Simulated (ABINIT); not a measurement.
# Beyond one shot: BN (P6_3mc), part 2 of 2

Aim: iterate the self-energy on BN (P6_3mc) and follow the gap from cycle to cycle.

ABINIT 10.8.3; PBEsol and many-body steps on it, plane waves. Known limits of the many-body steps: not at the basis limit; coarse k mesh.

So far. Step 4 (G0W0): The gap on the mesh goes from 5.04 eV to 6.88 eV, a correction of +1.84 eV. Step 5 (Self-consistent COHSEX, cycle 1): Against G0W0 in ABINIT (3×3×2 mesh, 17 bands, screening to 87.1 eV, Godby-Needs plasmon pole), the gap moves by +0.211 eV.

The database entry behind the starting cell has ideal inner coordinates that were not refined, so it need not match the best structure at ambient conditions.

### 6. Screening, 3×3×2 mesh, 17 bands, screening to 87.1 eV

This step: RPA screening on PBEsol, plane waves, norm-conserving pseudopotentials.

Contents of run.abi:

```
acell 3*1.0 Angstrom
rprim 
  2.536000000002 -0.000000000000 0.000000000000
  -1.268000000000 2.196240423999 0.000000000000
  0.000000000000 0.000000000000 4.199000000000
ntypat 2
znucl 5 7
natom 4
typat 1 1 2 2
xred 
  0.666666666667 0.333333333333 0.000000000000
  0.333333333333 0.666666666667 0.500000000000
  0.666666666667 0.333333333333 0.375000000000
  0.333333333333 0.666666666667 0.875000000000
pp_dirpath "pseudos"
pseudos "B.upf, N.upf"
ecut 36
ngkpt 3 3 2
nshiftk 1
shiftk 0 0 0
kptopt 1
chksymbreak 0
istwfk *1
occopt 1
irdwfk 1
optdriver 3
nband 17
ecuteps 3.2
inclvkb 2
awtr 1
symchi 1
gwcalctyp 27
nfreqre 1
nfreqim 0
mbpt_sciss 2.779 eV
nqptdm 1
qptdm 
  0 0 0
indata_prefix "in"
outdata_prefix "out"
tmpdata_prefix "tmp"
```

The run is started by

```console
> OMP_NUM_THREADS=1 mpirun -n 4 abinit run.abi > log
```

Numbers of over 12 decimals in the logs are rounded to 6 here.

The program printed:

```text
.Version 10.8.3 of ABINIT. v10.8.2 released Aug 2026.

 Symmetries : space group P6_3 m c (#186); Bravais hP (primitive hexag.)
[... echo of the input left out ...]
== DATASET  1 ==================================================================
-   mpi_nproc: 4, omp_nthreads: 1 (-1 if OMP is not activated)

--- !DatasetInfo
iteration_state: {dtset: 1, }
dimensions: {natom: 4, nkpt: 6, mband: 17, nsppol: 1, nspinor: 1, nspden: 1, mpw: 1677, }
cutoff_energies: {ecut:  36.0, pawecutdg:  -1.0, }
electrons: {nelect:   1.60000000E+01, charge:   0.00000000E+00, occopt:   1.00000000E+00, tsmear:   1.00000000E-02, }

 SCREENING: Calculation of the susceptibility and dielectric matrices

 Based on a program developped by R.W. Godby, V. Olevano, G. Onida, and L. Reining.
 Incorporated in ABINIT by V. Olevano, G.-M. Rignanese, and M. Torrent.
.Using double precision arithmetic ; gwpc =  8

[... cell and pseudopotentials left out ...]
--------------------------------------------------------------------------------

 ==== K-mesh for the wavefunctions ====
 Number of points in the irreducible wedge :     6
[... list of points left out ...]
 Together with 12 symmetry operations and time-reversal symmetry
 yields    18 points in the full Brillouin Zone.

 ==== Q-mesh for the screening function ====
 Number of points in the irreducible wedge :     6
[... list of points left out ...]
 Together with 12 symmetry operations and time-reversal symmetry
 yields    18 points in the full Brillouin Zone.

 setmesh: FFT mesh size selected  =    18x   18x   30
          total number of points  =         9720

 vcoul_init : cutoff-mode = AUXILIARY_FUNCTION
 q-points for optical limit:   1
     1)      0.000010    0.000020    0.000030

 Dielectric matrix will be calculated only for some
 selected q points provided by the user through the input variables
 nqptdm and qptdm

- screening: taking advantage of time-reversal symmetry
- Maximum band index for partially occupied states nbvw = 8
- Remaining bands to be divided among processors   nbcw = 9
- Number of bands treated by each node ~2

 rdqps: reading QP wavefunctions of the previous step
        looking for file in_QPS
 file not found, 1st iteration initialized with KS eigenelements

 screening : performing a first self-consistency
 update of the energies in W by a scissor operator
 applying a scissor operator of [eV] :   2.779

 Number of electrons calculated from density =   16.0000; Expected =   16.0000
 average of density, n =  0.101379
 r_s =    1.3304
 omega_plasma =   30.7135 [eV]

 calculating chi0 at frequencies [eV] :
  1    0.000000E+00    0.000000E+00

--------------------------------------------------------------------------------
  q-point number  1        q = ( 0.000000, 0.000000, 0.000000) [r.l.u.]
--------------------------------------------------------------------------------
[... chi0 elements left out ...]
 For q-point:  0.000010 0.000020 0.000030
  dielectric constant =   4.3946
  dielectric constant without local fields =   4.4957

  Average fulfillment of the sum rule on Im[epsilon] for q-point    1 :     29.00  [%]
[... wings left out ...]
== END DATASET(S) ==============================================================
================================================================================

 -outvars: echo values of variables after computation  --------
           etotal      0.0000000000E+00
            nband          17
             nkpt           6
          spgroup         186
 [... the other variables as echoed above ...]

 Calculation completed.
```

Wall time 1.7 s (4 MPI ranks of Arm Neoverse V2, shared host); peak memory 0.08 GiB; 6.5 s of CPU time.

Numbers from this step:

| Property | Result |
| --- | --- |
| ε∞ with local fields, on this mesh, along the program's q direction | 4.395 |
| the same without local fields | 4.496 |
| plasma frequency | 30.71 eV |
| plane waves in the screening matrix | 37 |

This screening uses the functional's bands under a rigid shift, the mean opening of the cycle before.

### 7. Screening, 3×3×2 mesh, 17 bands, screening to 87.1 eV

This step: RPA screening on PBEsol from quasiparticle energies and orbitals, plane waves, norm-conserving pseudopotentials.

run.abi, as its differences from that of step 6:

```diff
@@ -34,6 +34,10 @@
 nfreqim 0
-mbpt_sciss 2.779 eV
-nqptdm 1
+irdqps 1
+nqptdm 5
 qptdm 
-  0 0 0
+  0.3333333333 0.0000000000 0.0000000000
+  0.3333333333 0.3333333333 0.0000000000
+  0.0000000000 0.0000000000 0.5000000000
+  0.3333333333 0.0000000000 0.5000000000
+  0.3333333333 0.3333333333 0.5000000000
 indata_prefix "in"
```

Contents of mrgscr.stdin:

```
2
merged
q0_SCR
out_SCR
1
```

The run is started by

```console
> OMP_NUM_THREADS=1 mpirun -n 4 abinit run.abi > log; mrgscr < mrgscr.stdin
```

The program printed:

```text
.Version 10.8.3 of ABINIT. v10.8.2 released Aug 2026.

 Symmetries : space group P6_3 m c (#186); Bravais hP (primitive hexag.)
[... echo of the input left out ...]
== DATASET  1 ==================================================================
-   mpi_nproc: 4, omp_nthreads: 1 (-1 if OMP is not activated)

--- !DatasetInfo
iteration_state: {dtset: 1, }
dimensions: {natom: 4, nkpt: 6, mband: 17, nsppol: 1, nspinor: 1, nspden: 1, mpw: 1677, }
cutoff_energies: {ecut:  36.0, pawecutdg:  -1.0, }
[...]
q-point number  1        q = ( 0.333333, 0.000000, 0.000000) [r.l.u.]
--------------------------------------------------------------------------------
[... chi0 elements left out ...]
  Average fulfillment of the sum rule on Im[epsilon] for q-point    2 :     45.08  [%]

--------------------------------------------------------------------------------
  q-point number  2        q = ( 0.333333, 0.333333, 0.000000) [r.l.u.]
--------------------------------------------------------------------------------
[... chi0 elements left out ...]
  Average fulfillment of the sum rule on Im[epsilon] for q-point    3 :     33.69  [%]

 [... 3 further q-points ...]
```

Run time: 1.8 s. Hardware: 4 MPI ranks; peak memory 0.07 GiB; 6.8 s of CPU time.

This step gave:

```
plasma frequency                    : 30.71 eV
plane waves in the screening matrix : 37
```

This screening reads the quasiparticle levels of the cycle before.

### 8. Self-consistent COHSEX, cycle 2

The corrected levels of the last cycle go back in.

This step: self-consistent COHSEX on PBEsol, plane waves, norm-conserving pseudopotentials.

run.abi, as its differences from that of step 7:

```diff
@@ -25,14 +25,10 @@
 irdwfk 1
-optdriver 3
+optdriver 4
 nband 17
-ecuteps 3.2
-inclvkb 2
-awtr 1
-symchi 1
 gwcalctyp 27
-nfreqre 1
-nfreqim 0
-irdqps 1
-nqptdm 5
-qptdm 
+ecutsigx 36
+symsigma 0
+nkptgw 6
+kptgw 
+  0.0000000000 0.0000000000 0.0000000000
   0.3333333333 0.0000000000 0.0000000000
@@ -42,2 +38,12 @@
   0.3333333333 0.3333333333 0.5000000000
+bdgw 
+  1 16
+  1 16
+  1 16
+  1 16
+  1 16
+  1 16
+ecuteps 3.2
+irdscr 1
+irdqps 1
 indata_prefix "in"
```

The run is started by

```console
> OMP_NUM_THREADS=1 mpirun -n 4 abinit run.abi > log
```

The program printed:

```text
.Version 10.8.3 of ABINIT. v10.8.2 released Aug 2026.

 Symmetries : space group P6_3 m c (#186); Bravais hP (primitive hexag.)
[... echo of the input left out ...]
== DATASET  1 ==================================================================
-   mpi_nproc: 4, omp_nthreads: 1 (-1 if OMP is not activated)

--- !DatasetInfo
iteration_state: {dtset: 1, }
dimensions: {natom: 4, nkpt: 6, mband: 17, nsppol: 1, nspinor: 1, nspden: 1, mpw: 1677, }
cutoff_energies: {ecut:  36.0, pawecutdg:  -1.0, }
[...]
.  kptgw no:  4; Maximum DeltaE = (   0.484   0.000) for band index: 15
.  kptgw no:  5; Maximum DeltaE = (   0.525   0.000) for band index: 15
.  kptgw no:  6; Maximum DeltaE = (   0.550  -0.000) for band index: 15

== END DATASET(S) ==============================================================
================================================================================

 -outvars: echo values of variables after computation  --------
           etotal      0.0000000000E+00
            nband          17
             nkpt           6
          spgroup         186
 [... the other variables as echoed above ...]

 Calculation completed.
```

It took 4.2 s on 4 MPI ranks; peak memory 0.51 GiB.

Numbers from this step:

```yaml
quasiparticle_gap_on_the_mesh: 7.536 eV
gap_of_the_density_functional_on_the_mesh: 5.041 eV
k_of_the_valence_top: 0, 0, 0
k_of_the_conduction_bottom: 0.3333, 0.3333, 0
least_direct_quasiparticle_gap_on_the_computed_points: 11.54 eV
```

Against the cycle before, the gap moves by +0.447 eV.

### 9. Screening, 3×3×2 mesh, 17 bands, screening to 87.1 eV

This step: RPA screening on PBEsol, plane waves, norm-conserving pseudopotentials.

Contents of run.abi:

```
acell 3*1.0 Angstrom
rprim 
  2.536000000002 -0.000000000000 0.000000000000
  -1.268000000000 2.196240423999 0.000000000000
  0.000000000000 0.000000000000 4.199000000000
ntypat 2
znucl 5 7
natom 4
typat 1 1 2 2
xred 
  0.666666666667 0.333333333333 0.000000000000
  0.333333333333 0.666666666667 0.500000000000
  0.666666666667 0.333333333333 0.375000000000
  0.333333333333 0.666666666667 0.875000000000
pp_dirpath "pseudos"
pseudos "B.upf, N.upf"
ecut 36
ngkpt 3 3 2
nshiftk 1
shiftk 0 0 0
kptopt 1
chksymbreak 0
istwfk *1
occopt 1
irdwfk 1
optdriver 3
nband 17
ecuteps 3.2
inclvkb 2
awtr 1
symchi 1
gwcalctyp 27
nfreqre 1
nfreqim 0
mbpt_sciss 3.267 eV
nqptdm 1
qptdm 
  0 0 0
indata_prefix "in"
outdata_prefix "out"
tmpdata_prefix "tmp"
```

The program printed:

```text
.Version 10.8.3 of ABINIT. v10.8.2 released Aug 2026.

 Symmetries : space group P6_3 m c (#186); Bravais hP (primitive hexag.)
[... echo of the input left out ...]
== DATASET  1 ==================================================================
-   mpi_nproc: 4, omp_nthreads: 1 (-1 if OMP is not activated)

--- !DatasetInfo
iteration_state: {dtset: 1, }
dimensions: {natom: 4, nkpt: 6, mband: 17, nsppol: 1, nspinor: 1, nspden: 1, mpw: 1677, }
cutoff_energies: {ecut:  36.0, pawecutdg:  -1.0, }
[...]
[... chi0 elements left out ...]
 For q-point:  0.000010 0.000020 0.000030
  dielectric constant =   4.2882
  dielectric constant without local fields =   4.3835

  Average fulfillment of the sum rule on Im[epsilon] for q-point    1 :     29.68  [%]
[... wings left out ...]
== END DATASET(S) ==============================================================
================================================================================

 -outvars: echo values of variables after computation  --------
           etotal      0.0000000000E+00
            nband          17
             nkpt           6
          spgroup         186
 [... the other variables as echoed above ...]

 Calculation completed.
```

It took 1.7 s on 4 MPI ranks; peak memory 0.08 GiB.

Numbers from this step:

* ε∞ with local fields, on this mesh, along the program's q direction: 4.288
* the same without local fields: 4.383
* plasma frequency: 30.71 eV
* plane waves in the screening matrix: 37

This screening uses the functional's bands under a rigid shift, the mean opening of the cycle before.

### 10. Screening, 3×3×2 mesh, 17 bands, screening to 87.1 eV

This step: RPA screening on PBEsol from quasiparticle energies and orbitals, plane waves, norm-conserving pseudopotentials.

run.abi, as its differences from that of step 9:

```diff
@@ -34,6 +34,10 @@
 nfreqim 0
-mbpt_sciss 3.267 eV
-nqptdm 1
+irdqps 1
+nqptdm 5
 qptdm 
-  0 0 0
+  0.3333333333 0.0000000000 0.0000000000
+  0.3333333333 0.3333333333 0.0000000000
+  0.0000000000 0.0000000000 0.5000000000
+  0.3333333333 0.0000000000 0.5000000000
+  0.3333333333 0.3333333333 0.5000000000
 indata_prefix "in"
```

mrgscr.stdin is that of step 7.

The run is started by

```console
> OMP_NUM_THREADS=1 mpirun -n 4 abinit run.abi > log; mrgscr < mrgscr.stdin
```

The program printed:

```text
.Version 10.8.3 of ABINIT. v10.8.2 released Aug 2026.

 Symmetries : space group P6_3 m c (#186); Bravais hP (primitive hexag.)
[... echo of the input left out ...]
== DATASET  1 ==================================================================
-   mpi_nproc: 4, omp_nthreads: 1 (-1 if OMP is not activated)

--- !DatasetInfo
iteration_state: {dtset: 1, }
dimensions: {natom: 4, nkpt: 6, mband: 17, nsppol: 1, nspinor: 1, nspden: 1, mpw: 1677, }
cutoff_energies: {ecut:  36.0, pawecutdg:  -1.0, }
[...]
q-point number  1        q = ( 0.333333, 0.000000, 0.000000) [r.l.u.]
--------------------------------------------------------------------------------
[... chi0 elements left out ...]
  Average fulfillment of the sum rule on Im[epsilon] for q-point    2 :     46.04  [%]

--------------------------------------------------------------------------------
  q-point number  2        q = ( 0.333333, 0.333333, 0.000000) [r.l.u.]
--------------------------------------------------------------------------------
[... chi0 elements left out ...]
  Average fulfillment of the sum rule on Im[epsilon] for q-point    3 :     34.38  [%]

 [... 3 further q-points ...]
```

Wall time 1.8 s (4 MPI ranks); peak memory 0.07 GiB; 6.8 s of CPU time.

Numbers from this step:

```
plasma frequency                    : 30.71 eV
plane waves in the screening matrix : 37
```

This screening reads the quasiparticle levels of the cycle before.

### 11. Self-consistent COHSEX, cycle 3

This step: self-consistent COHSEX on PBEsol, plane waves, norm-conserving pseudopotentials.

run.abi, as its differences from that of step 10:

```diff
@@ -25,14 +25,10 @@
 irdwfk 1
-optdriver 3
+optdriver 4
 nband 17
-ecuteps 3.2
-inclvkb 2
-awtr 1
-symchi 1
 gwcalctyp 27
-nfreqre 1
-nfreqim 0
-irdqps 1
-nqptdm 5
-qptdm 
+ecutsigx 36
+symsigma 0
+nkptgw 6
+kptgw 
+  0.0000000000 0.0000000000 0.0000000000
   0.3333333333 0.0000000000 0.0000000000
@@ -42,2 +38,12 @@
   0.3333333333 0.3333333333 0.5000000000
+bdgw 
+  1 16
+  1 16
+  1 16
+  1 16
+  1 16
+  1 16
+ecuteps 3.2
+irdscr 1
+irdqps 1
 indata_prefix "in"
```

The run is started by

```console
> OMP_NUM_THREADS=1 mpirun -n 4 abinit run.abi > log
```

The program printed:

```text
.Version 10.8.3 of ABINIT. v10.8.2 released Aug 2026.

 Symmetries : space group P6_3 m c (#186); Bravais hP (primitive hexag.)
[... echo of the input left out ...]
== DATASET  1 ==================================================================
-   mpi_nproc: 4, omp_nthreads: 1 (-1 if OMP is not activated)

--- !DatasetInfo
iteration_state: {dtset: 1, }
dimensions: {natom: 4, nkpt: 6, mband: 17, nsppol: 1, nspinor: 1, nspden: 1, mpw: 1677, }
cutoff_energies: {ecut:  36.0, pawecutdg:  -1.0, }
[...]
.  kptgw no:  4; Maximum DeltaE = (   0.124  -0.000) for band index: 15
.  kptgw no:  5; Maximum DeltaE = (   0.125   0.000) for band index: 15
.  kptgw no:  6; Maximum DeltaE = (   0.117  -0.000) for band index: 15

== END DATASET(S) ==============================================================
================================================================================

 -outvars: echo values of variables after computation  --------
           etotal      0.0000000000E+00
            nband          17
             nkpt           6
          spgroup         186
 [... the other variables as echoed above ...]

 Calculation completed.
```

The job ended after 4.2 s (4 MPI ranks; peak memory 0.51 GiB).

This step gave:

* quasiparticle gap on the mesh: 7.543 eV
* gap of the density functional on the mesh: 5.041 eV
* k of the valence top: 0, 0, 0
* k of the conduction bottom: 0.3333, 0.3333, 0
* least direct quasiparticle gap on the computed points: 11.54 eV

Against the cycle before, the gap moves by +0.007 eV.

### 12. Side by side

Times are wall times on 4 MPI ranks of Arm Neoverse V2, shared host, good to a factor of about two. A run's time includes the screening step that it read.

```tsv
run	mesh	bands	screening cutoff (eV)	DFT gap (eV)	gap on the mesh (eV)	direct (eV)	ε∞ used	time
G0W0	3×3×2	17	87.1	5.041	6.878	10.902	5.17	3.7 s
self-consistent COHSEX, cycle 1	3×3×2	17	87.1	5.041	7.089	11.031	5.17	6 s
self-consistent COHSEX, cycle 2	3×3×2	17	87.1	5.041	7.536	11.539	4.39	7.7 s
self-consistent COHSEX, cycle 3	3×3×2	17	87.1	5.041	7.543	11.540	4.29	7.7 s
```

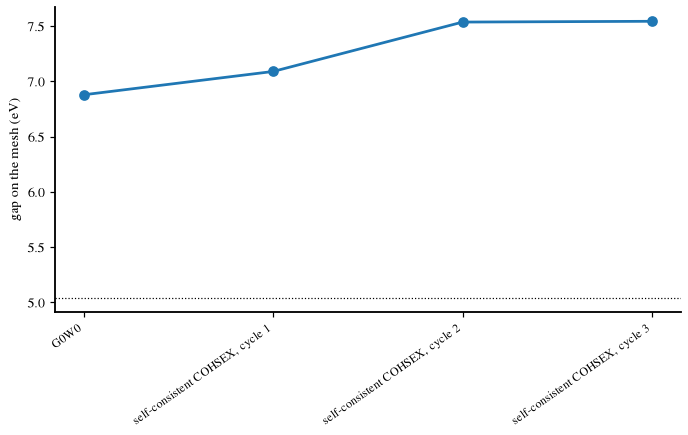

The gap through the cycles; the dotted line is the starting gap.

### 13. Summary of results

```yaml
g0w0: 6.878 eV
self_consistent_cohsex_cycle_1: 7.089 eV
self_consistent_cohsex_cycle_2: 7.536 eV
self_consistent_cohsex_cycle_3: 7.543 eV
known_limits: not at the basis limit; coarse k mesh
```

Only the bands that the input lists are updated; the others, empty or deep, keep the functional's energies or take a rigid shift. Self-consistent COHSEX ends at 7.54 eV, +0.67 eV from G0W0, after 3 cycles that took 20 s beside the first screening; the last moved the gap by 0.007 eV. Bands and cutoff are finite, so the gap is not at the basis limit. The miss can reach some tenths of an eV and take either sign; the mesh is an error of its own. The 3×3×2 mesh is coarse for this cell, which bears on the long-range parts of exchange and screening. In the updated screening the q = 0 part is built from Kohn-Sham bands under a rigid shift, the other q from the quasiparticle levels.

[Paths, hosts, dates, memory and timing lines, banners, echoed tables and standing remarks are left out of the program output.]

[Logs are printed without paths, hosts, clocks, repeated set-up lines and the standing remarks that a program may print on its own settings, such as how far it seeks lower states.]

[Runs of the session that timed out or met a known fault of the program may be left out.]

[Hosts, paths, dates, database ids (printed as entryN), source tags and the programs' standing remarks are cut or masked in the printed files.]

[G0W0 gaps are taken among the corrected bands and points alone; a level outside them can change the order at an edge.]

[Where the unnamed code stands beside ABINIT at settings called matched, ABINIT's density can come from a denser mesh and the files from another edition; pairs whose starting gaps differed by over 0.03 eV were left out, so agreement reads better than it is.]
